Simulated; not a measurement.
# Na: electrical resistivity against temperature

Na in the cubic space group Im3̄m, a = 4.193 Å. Computed with PBE: phonons by linear response on 4 × 4 × 4 wavevectors and couplings interpolated to a 20 × 20 × 20 mesh, at the computed lattice constants.

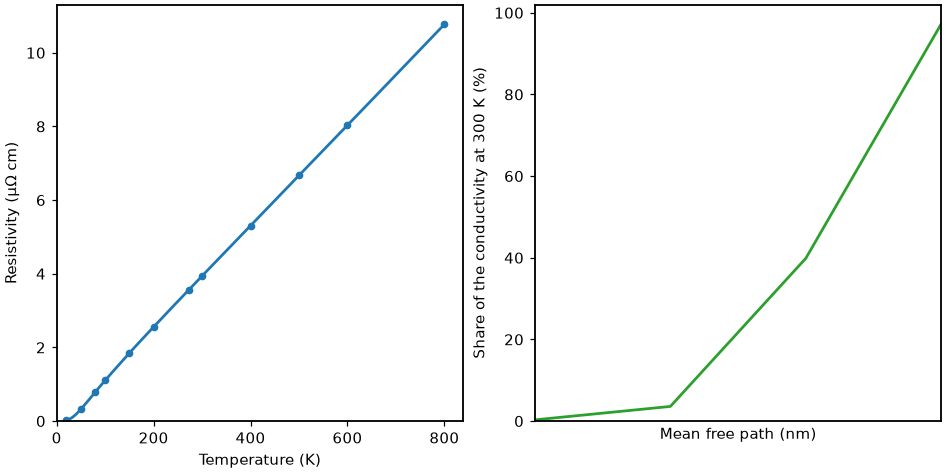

At 300 K scattering by phonons gives 3.94 μΩ cm. The measured resistivity of Na is 4.93 μΩ cm, so the calculation is 20 % too low. Above room temperature the resistivity rises as T to the power 1.03, in proportion to T, as the number of phonons does. At 300 K electrons with mean free paths under 35 nm carry half of the current; wires thinner than that conduct clearly worse than the bulk. Between the two finest meshes of electron states the value at 300 K still changes by 7 %. Impurities, defects and surfaces, which add to the resistivity of a real sample, are left out.

Measured cost: 2.1 min on 4 threads of Arm Neoverse V1, shared host (DFPT phonons and electron-phonon coupling, PBE, Na, 1 atom, k-mesh 12×12×12, cutoff 420 eV, q-mesh 4×4×4, dense mesh 20×20×20).
